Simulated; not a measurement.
# Vibrational modes of NbB₂

NbB₂ (space group P6/mmm, No. 191). Drawn are two of the zone-centre modes. The arrows give direction and relative size of each atom's displacement. Modes computed with PBEsol by linear response, at the computed lattice constants.

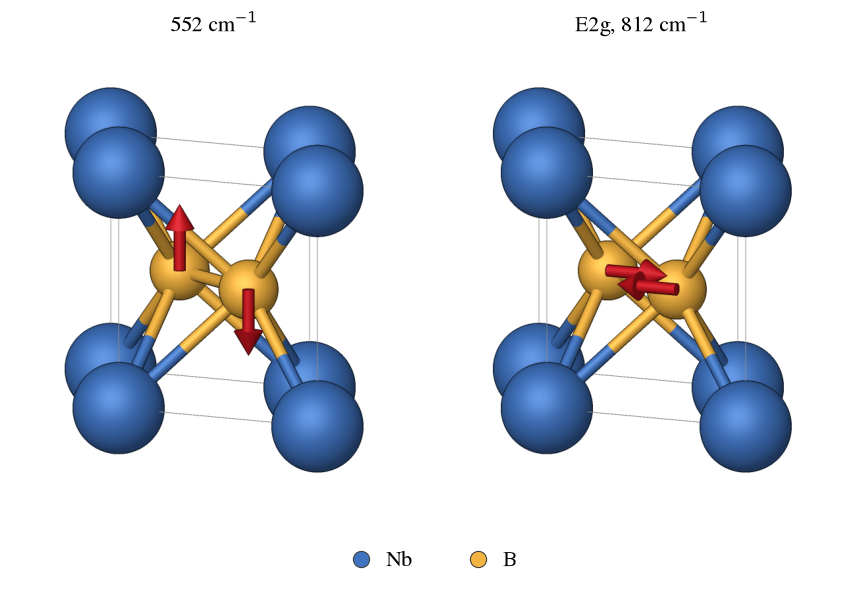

The mode at 552 cm⁻¹: only B atoms move. The E2g mode at 812 cm⁻¹ is twofold, so the motion can also point elsewhere; in it the Nb atom stays at rest and the B atoms move.

Measured cost: 16 s on 8 threads of AMD EPYC 9R45 (Zen 5), shared host (DFPT phonons, PBEsol, NbB2, 3 atoms, k-mesh 18×18×16, cutoff 1115.7 eV).
